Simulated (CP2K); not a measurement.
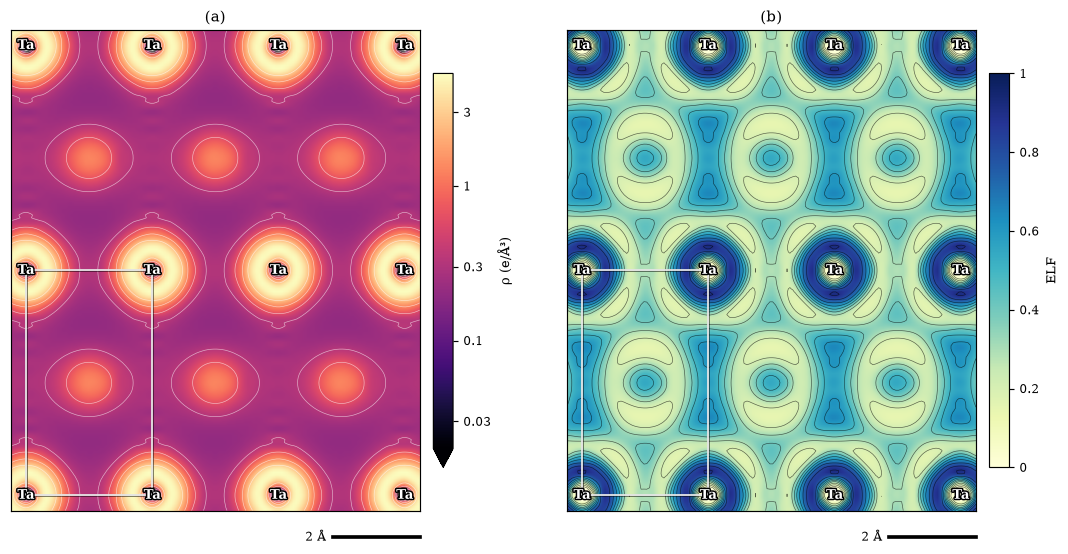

*Ta. (a) valence charge density (pseudo); (b) ELF on the (100) plane of the conventional cell.*

Space group P6₃/mmc; a structure from a database of computed crystals, not necessarily the ambient phase.

All numbers below come from Kohn-Sham DFT of a periodic cell, PBE, GTH-PBE with UZH-TZVP basis in CP2K 2026.2.

The density is the valence pseudo-density of a pseudopotential calculation; it isn't the true density close to the nuclei.

Question: Interpret the plot.

Answer:
- The section cuts through Ta sites.
- Atoms just off the plane (Ta, 0.8 Å away) can leave unmarked features too.
- Ta–Ta (2.90 Å): ρ at the midpoint is about 0.31 e/Å³; the ELF is about 0.30 at the midpoint (no localised pair shows between them).
- Between the atoms the lowest density in this plane is 0.2 e/Å³.
- The features right at Ta lie inside the core regions, where the map follows smoothed inner orbitals and isn't to be read closely.

Time and hardware: a run of the PBE single point behind this (2 atoms in its input) took 2 min of wall time on one thread of AMD EPYC 7R13 (Zen 3). Launch command: `OMP_NUM_THREADS=1 cp2k.psmp -i ta_scf.inp -o ta_scf.out`. The host was shared with other jobs, which can slow a run.
